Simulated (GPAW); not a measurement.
# The Si K edge of SrSi beside the emission into the same level

SrSi, orthorhombic, space group Cmcm (No. 63), a = 4.830 Å, b = 11.330 Å and c = 4.040 Å. The absorbing Si atom has two Si at 2.51 Å as nearest neighbours. GPAW gave the spectrum, with LDA and dipole transitions into the empty bands. The core level stays filled, so the final states are those of the ground state. The lines are broadened by a Gaussian of 0.9 eV full width that widens to 3.5 eV at 25 eV.

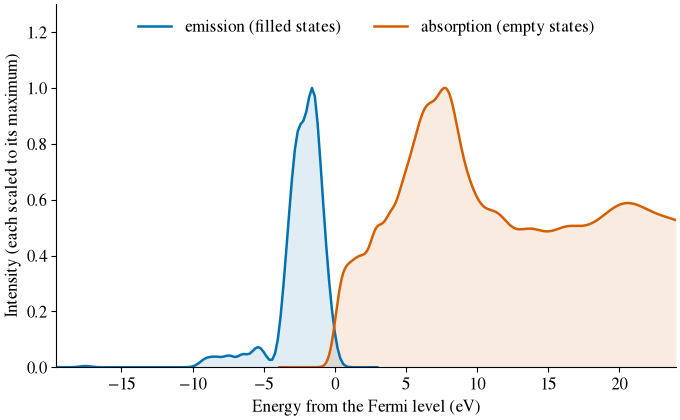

The emission is strongest 1.6 eV below the Fermi level, the absorption 7.7 eV above it. There is no gap on the mesh used, so the filled and empty parts meet. Both parts show the p character at the Si atom: emission that of the filled bands, absorption that of the empty ones. Such bands belong to the neighbours as well. The missing core hole would change the absorption, in the first few eV most of all.

Unless a measurement is named, the values are calculated.

Wall times of the underlying runs (GPAW, LDA, SrSi, 4 atoms, cutoff 430 eV), all on 4 MPI ranks of Arm Neoverse V2, shared host:

| run | k-mesh | spectrum's k-mesh | empty bands | wall time |
| --- | --- | --- | --- | --- |
| SCF | 6×6×6 | – | – | 13 s |
| core-level spectrum | 8×8×9 | 7×7×8 | 69 | 1.7 min |
